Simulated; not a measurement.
# SrAl2 with a Sr vacancy: spectral function in the small cell's zone

Aim: the bands of SrAl2 with a Sr vacancy unfolded onto the small cell's zone, to see what the defect does to them.

Main program and level: unnamed code; DFT, r2SCAN, plane-wave PAW, default files, scalar-relativistic.

### 1. The host crystal

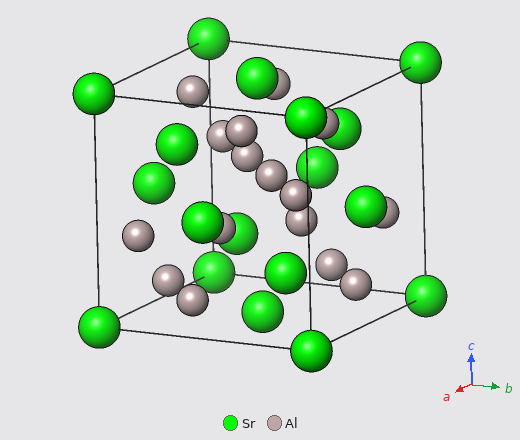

The cell as given, slightly off an axis (strontium green, aluminium light grey). This picture shows the conventional cell, with its axes. Some periodic images of atoms are drawn too.

Structure file:

```cif
data_structure
_symmetry_space_group_name_H-M 'P 1'
_symmetry_Int_Tables_number 1
_cell_length_a 5.8389
_cell_length_b 5.8389
_cell_length_c 5.8389
_cell_angle_alpha 60.000
_cell_angle_beta 60.000
_cell_angle_gamma 60.000
_cell_volume 140.76
loop_
_atom_site_label
_atom_site_type_symbol
_atom_site_fract_x
_atom_site_fract_y
_atom_site_fract_z
_atom_site_occupancy
Sr1 Sr 0.75000 0.75000 0.75000 1
Sr2 Sr 0.50000 0.50000 0.50000 1
Al3 Al 0.12500 0.12500 0.62500 1
Al4 Al 0.12500 0.62500 0.12500 1
Al5 Al 0.62500 0.12500 0.12500 1
Al6 Al 0.12500 0.12500 0.12500 1
```

### 2. The host crystal

The perfect host is the reference for the supercell.

File input.yaml:

```yaml
crystal:
  lattice:
    - [0.0, 4.1287469659, 4.1287469659]
    - [4.1287469659, 0.0, 4.1287469659]
    - [4.1287469659, 4.1287469659, 0.0]
  atoms:
    - { symbol: Sr, position: [0.75, 0.75, 0.75] }
    - { symbol: Sr, position: [0.5, 0.5, 0.5] }
    - { symbol: Al, position: [0.125, 0.125, 0.625] }
    - { symbol: Al, position: [0.125, 0.625, 0.125] }
    - { symbol: Al, position: [0.625, 0.125, 0.125] }
    - { symbol: Al, position: [0.125, 0.125, 0.125] }
kpoints:
  mp_grid: { grid: [8, 8, 8] }
  band_path:
    path:
      - [[0.0, 0.0, 0.0], [0.5, 0.0, 0.5], [0.625, 0.25, 0.625]]
      - [[0.375, 0.375, 0.75], [0.0, 0.0, 0.0], [0.5, 0.5, 0.5], [0.5, 0.25, 0.75], [0.5, 0.0, 0.5]]
    npoints: 11
scf:
  occupations: { method: fermi_dirac, width: 0.05 }
  n_extra_bands: 12
hamiltonian:
  xc: r2scan
  pseudopotentials: { kind: paw }
output:
  forces: true
  stress: true
  dos:
    projected: true
    de: 0.05
    e_range: [-30, 12]
    nscf_kmesh: { grid: [12, 12, 12] }
  fatbands: true
```

On the command line:

```bash
dft run input.yaml --threads 4 --pin off --max-ram 12288MiB --backend cpu --events-out ev --progress --plain --runs-dir out
```

Numbers of over 12 decimals in the logs are rounded to 6 here.

Log:

```text
scf.n_extra_bands = 12 over 16 filled bands (N_el = 32.0): the run solves 28 bands
Engine: dft, x86_64-unknown-linux-gnu
Pseudopotentials: kind: paw
Pseudopotential: Sr, paw, valence charge 10, recommended cutoff 500 eV (meta_gga), Sr.paw
Pseudopotential: Al, paw, valence charge 3, recommended cutoff 500 eV (meta_gga), Al.paw
Functional definition: r2SCAN
  parameter k0 = 0.174
  parameter k1 = 0.065
  parameter a1 = 4.9479
  exchange = r2scan_x(k0 = k0, k1 = k1, a1 = a1)
  correlation = r2scan_c
Crystal: 6 atoms, lattice volume = 140.762 Å³
Basis set: ecut = 500 eV, 3527 PW (Γ), exchange–correlation on 180×180×180 points (64 copies of the dense FFT grid, shifted against one another)
Bands: 28, of which v1, the nominal top of the filled ones, is band 16 counted from 1 (15 counted from 0)
Symmetry: 48 space group operations
Space group: Fd-3m (ITA 227), of the structure as read, at distance tolerance 5.2e-5 Å
k-points: 29 of 512
Non-local potential: Sr, projectors of the file, l = 0: 3, l = 1: 2, l = 2: 2
Non-local potential: Al, projectors of the file, l = 0: 2, l = 1: 2, l = 2: 1
PAW form: soft (Blöchl's): semilocal exchange-correlation on the pseudo side does not see the compensation charge
PAW frozen core: Sr, regenerated for the run's functional (the file was generated under x = pbe(κ = 0.804, μ = 0.219515), c = pbe(β = 0.066725))
PAW frozen core: Al, regenerated for the run's functional (the file was generated under x = pbe(κ = 0.804, μ = 0.219515), c = pbe(β = 0.066725))
PAW one-centre angular grid: Sr, 302 points (default); XC on 160 Gauss nodes
PAW one-centre angular grid: Al, 302 points (default); XC on 160 Gauss nodes
Initial density: superposition of atomic densities (neutral atoms: chi_scale 0, normalization atom), corrected by the library's trained network
Initial wavefunctions: pseudopotential atomic-orbital guess
Functional: x = r2scan, c = r2scan; τ floored in thin density (d = 2e-4 eV/Å³)
SCF iter   1: F=—  HF=-9273.463545 eV  |F-HF|=—  |Δ(HF+E_count)|=         —  Δρ=2.94e-3  dr2=2.40e-2  dr2_τ=2.47e-2  ethr=1.77e-3  ⟨swp⟩=9.6  Hψ=5848  notcnv=0  defer=26
preconditioner: auto → Kerker (q_TF=auto, 2.131 Å⁻¹)  [metal: Δε(μ)=0.036 eV  Ē_g=6.962 eV  σ=0.050 eV  W_gap=0.18  n_scr=14 (ndim 8)  ℏωp=12.5 eV  f_vac=0.000  D(μ)=2.48/eV (n_scr^D=14)]
SCF iter   2: F=—  HF=-9273.612604 eV  |F-HF|=—  |Δ(HF+E_count)|=   1.49e-1  Δρ=2.30e-3  dr2=1.45e-2  dr2_τ=1.89e-4  ethr=7.51e-5  ⟨swp⟩=2.1  Hψ=1748  notcnv=0  defer=103
SCF iter   3: F=—  HF=-9273.612812 eV  |F-HF|=—  |Δ(HF+E_count)|=   2.08e-4  Δρ=5.23e-4  dr2=1.15e-3  dr2_τ=8.10e-5  ethr=4.53e-5  ⟨swp⟩=2.9  Hψ=1318  notcnv=0  defer=103
SCF iter   4: F=—  HF=-9273.612819 eV  |F-HF|=—  |Δ(HF+E_count)|=   7.25e-6  Δρ=2.47e-4  dr2=6.77e-5  dr2_τ=2.14e-6  ethr=3.59e-6  ⟨swp⟩=2.0  Hψ=935  notcnv=0  defer=103
SCF iter   5: F=—  HF=-9273.612928 eV  |F-HF|=—  |Δ(HF+E_count)|=   1.09e-4  Δρ=4.76e-5  dr2=5.36e-6  dr2_τ=7.31e-8  ethr=2.11e-7  ⟨swp⟩=2.1  Hψ=973  notcnv=0  defer=103
SCF iter   6: F=—  HF=-9273.612931 eV  |F-HF|=—  |Δ(HF+E_count)|=   3.09e-6  Δρ=1.10e-5  dr2=1.94e-7  dr2_τ=1.03e-8  ethr=1.67e-8  ⟨swp⟩=2.1  Hψ=1150  notcnv=0  defer=103
SCF iter   7: F=-9273.612931 eV  HF=-9273.612931 eV  |F-HF|=6.21e-9  |Δ(HF+E_count)|=   1.23e-7  Δρ=3.50e-6  dr2=2.61e-8  dr2_τ=4.20e-10  ethr=3.13e-10  ⟨swp⟩=12.7  Hψ=4738  notcnv=0
SCF 1 converged in 7 iterations: F = -9273.612931 eV  dr2 = 2.61e-8
  greatest PAW one-centre occupation: 0.988 electrons in one spin orbital (limit 2), on the Sr atom at site 1 (counted from 0), in its partial waves of l = 0
NSCF: frozen V_eff on 68 k-points
NSCF: frozen V_eff on 72 k-points
SCF converged after 7 iterations
Free energy (F): -9273.612931 eV
Harris-Foulkes:  -9273.612931 eV  (|F-HF|=6.21e-9)
Internal energy: -9273.592062 eV  (E = F + TS)
E sigma→0 (E₀):  -9273.602496 eV
Entropy (-TS):   -0.020869 eV (-3.478 meV/atom)
Fermi energy:    7.585822 eV
--- Per-component energies (eV) ---
  E_band       = -172.075705
  E_kinetic    = 580.838551
  E_local      = -1380.951121  (includes V_loc(G=0)·N_el)
  E_nonlocal   = 441.605557
  E_hartree    = 367.821140
  E_xc         = -471.626764
  E_vxc        = -475.557861  (∫ρ·V_xc dr)
  E_paw        = -7323.622829  (= ΣΔE_a)
  E_vpaw       = -96.518910  (= ΣTr[D̂ρ^β])
  E_aug_tail   = -0.000004  (compensation charges beyond the density's cutoff)
  E_vtau       = 22.869723  (kinetic-family band-sum trace: ∫τ·v_τ [+ j·A + Jᵃ·Aᵃ] dr)
  E_ewald      = -1487.124086
  E_core_change = -0.532505  (= ΣΔE_core)
  E_smearing   = -0.020869  (= −TS)
  E_closure    = 0.000000  (closes the sum)
  Σ components = -9273.612931   (vs F -9273.612931, Δ=0.00e0)
--- Forces (eV/Å), atoms counted from 1 ---
  atom   1  Sr     0.00000000    -0.00000000    -0.00000000
  atom   2  Sr    -0.00000000     0.00000000     0.00000000
  atom   3  Al    -0.00000000     0.00000000    -0.00000000
  atom   4  Al    -0.00000000    -0.00000000     0.00000000
  atom   5  Al     0.00000000     0.00000000    -0.00000000
  atom   6  Al    -0.00000000     0.00000000     0.00000000
  max |Σ_I F_I| component: 1.85e-17 eV/Å
--- Stress (GPa, compression-positive) ---
        0.129061      -0.000000      -0.000000
       -0.000000       0.129061       0.000000
        0.000000       0.000000       0.129061
  P = ⅓ Tr σ = 0.1291 GPa (1.291 kbar)
--- Band table (eV; the first three rows and the last of 29) ---
  k-point 0: bands = [... 12 lower, 5.0341, 5.6205, 5.6205, 5.6205, 6.2040, 6.2040, 9.1685, 11.2304, ... 8 higher]
  k-point 1: bands = [... 12 lower, 4.9885, 5.7844, 5.7844, 6.2408, 6.5256, 6.5256, 9.5568, 10.7935, ... 8 higher]
  k-point 2: bands = [... 12 lower, 4.7758, 5.9918, 5.9918, 7.2343, 7.2343, 7.4521, 9.8962, 10.4571, ... 8 higher]
  k-point 28: bands = [... 12 lower, 6.5002, 6.5002, 6.6089, 6.6089, 8.8380, 8.8380, 10.2650, 10.2650, ... 8 higher]
```

It took 6.9 s on 4 threads of Intel Xeon 6975P-C (Granite Rapids), shared host; peak memory 0.94 GiB; 26 s of CPU time.

Numbers from this step:

```
free energy                                    : -9273.6129 eV
energy at zero smearing                        : -9273.6025 eV
smearing term TS                               : 0.02087 eV
Fermi energy                                   : 7.586 eV
symmetry operations                            : 48
pressure                                       : 0.1291 GPa
zero of energy                                 : Fermi level
share of occupied states in no projected shell : 0.0238 of the occupied states in the window
DOS at the Fermi level                         : 2.700 states/eV/cell
```

Electronic bands along the path, in eV, zero at the Fermi level; # counts the bands kept:

```
    point     #5     #6     #7     #8     #9    #10   #11   #12
        Γ  -2.60  -2.02  -2.02  -2.02  -1.44  -1.44  1.53  3.59
        X  -2.69  -2.69   0.68   0.68   1.42   1.42  1.49  1.49
        U  -2.38  -1.22  -0.40  -0.21   0.61   1.32  2.45  2.63
jump to K  -2.38  -1.22  -0.40  -0.21   0.61   1.32  2.45  2.63
        Γ  -2.60  -2.02  -2.02  -2.02  -1.44  -1.44  1.53  3.59
        L  -3.02  -1.37  -1.37   0.77   0.77   1.05  2.23  2.27
        W  -1.14  -1.14  -1.03  -1.03   1.20   1.20  2.63  2.63
        X  -2.69  -2.69   0.68   0.68   1.42   1.42  1.49  1.49
```

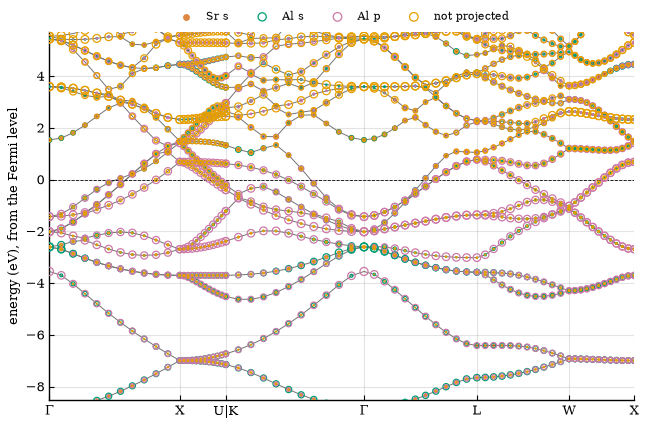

Electronic bands along the path; dots are coloured as in the legend, and their area grows with the weight.

Recipe: projected DOS times atomic cross section and asymmetry factor (linear light, 0° from the polarisation), occupied states only, Fermi edge at 77 K, a Lorentzian width of 0.1 eV growing by 0 eV per eV of binding energy, and a resolution of 0.6 eV. Curves are cut 10 eV under the photon energy, above any shell that the free atom's threshold puts out of reach, or at the lower edge of the window: 11.2 eV at 21.2 eV, 19.8 eV at 60 eV, 19.8 eV at 1486.7 eV, 19.8 eV at 5414.7 eV and 19.8 eV at 5950 eV. Matrix elements of the solid and inelastic losses aren't modelled, nor non-dipole terms, which matter above 3 keV.

How the area divides among the shells (%):

```
 shell  21.2 eV  60 eV  1486.7 eV  5414.7 eV  5950 eV
 Sr 5s      1.3    0.8        0.7        1.4      1.5
 Sr 4p      0.0   43.2       89.9       90.3     90.1
 Al 3s     35.9   22.7        7.5        7.8      7.9
 Al 3p      9.4   32.8        1.3        0.3      0.3
Sr 4d*     52.4    0.5        0.6        0.1      0.1
```

At the Fermi level the DOS is 2.70 states/eV a cell.

(Part 1 of 4 ends here.)

[Logs are printed without paths, hosts, clocks, repeated set-up lines and the standing remarks that a program may print on its own settings, such as how far it seeks lower states.]

[Hosts, paths, dates, database ids (printed as entryN), source tags and the programs' standing remarks are cut or masked in the printed files.]

[Maps of the electrostatic potential energy from the program leave out the sawtooth potential of an applied field or a dipole correction, so their vacuum need not be flat; work functions include it.]
